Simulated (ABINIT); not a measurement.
# Bands of CO₂ along high-symmetry lines

CO₂ in the tetragonal space group P4₂/mnm; a = 4.227 Å and c = 4.688 Å. The bands below were taken from an LDA calculation by ABINIT (a plane-wave cutoff of 1007 eV). Dots are the computed points. Zero is the top of the valence band.

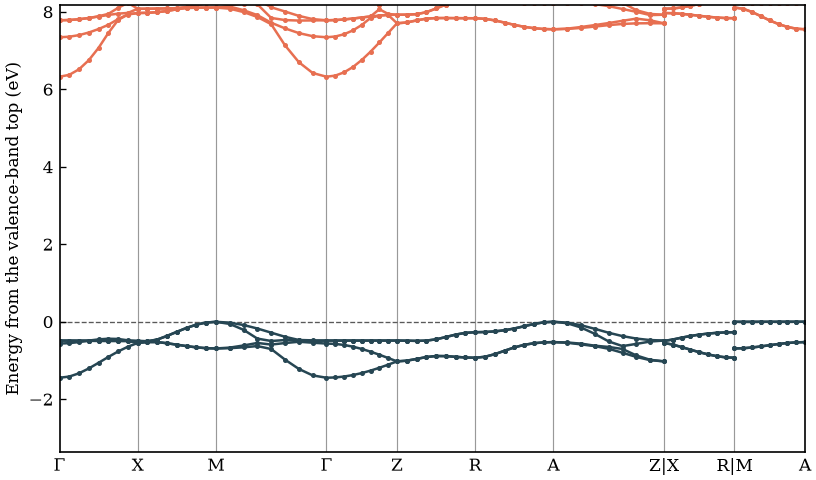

Along this path the valence-band top lies at A and the conduction-band bottom at Γ. The gap between them is 6.32 eV and indirect; the smallest vertical gap is 6.81 eV, at Γ. Another maximum, at M, lies only 2 meV lower. The top valence bands (4 of them) reach down to −1.4 eV. LDA as a rule gives too small a gap, so the measured one is probably larger. The run says nothing on whether this crystal structure is the stable one.

| point | highest filled (eV) | lowest empty (eV) | difference (eV) |
| --- | --- | --- | --- |
| Γ | −0.49 | 6.32 | 6.81 |
| X | −0.50 | 7.97 | 8.47 |
| M | 0.00 | 8.11 | 8.11 |
| Z | −0.49 | 7.70 | 8.19 |
| R | −0.27 | 7.83 | 8.10 |
| A | 0.00 | 7.55 | 7.55 |

Wall times in the study that this comes from, which may hold more runs than are used here (ABINIT, LDA, CO2, 6 atoms, cutoff 37 Ha), all on 4 MPI ranks of AMD EPYC 7R32 (Zen 2), shared host:

| run | k-mesh | wall time |
| --- | --- | --- |
| SCF | 6×6×4 | 38 s |
| bands | – | 41 s |

Each time is that of one step. Some steps read the files of earlier runs, which need not all be listed here.
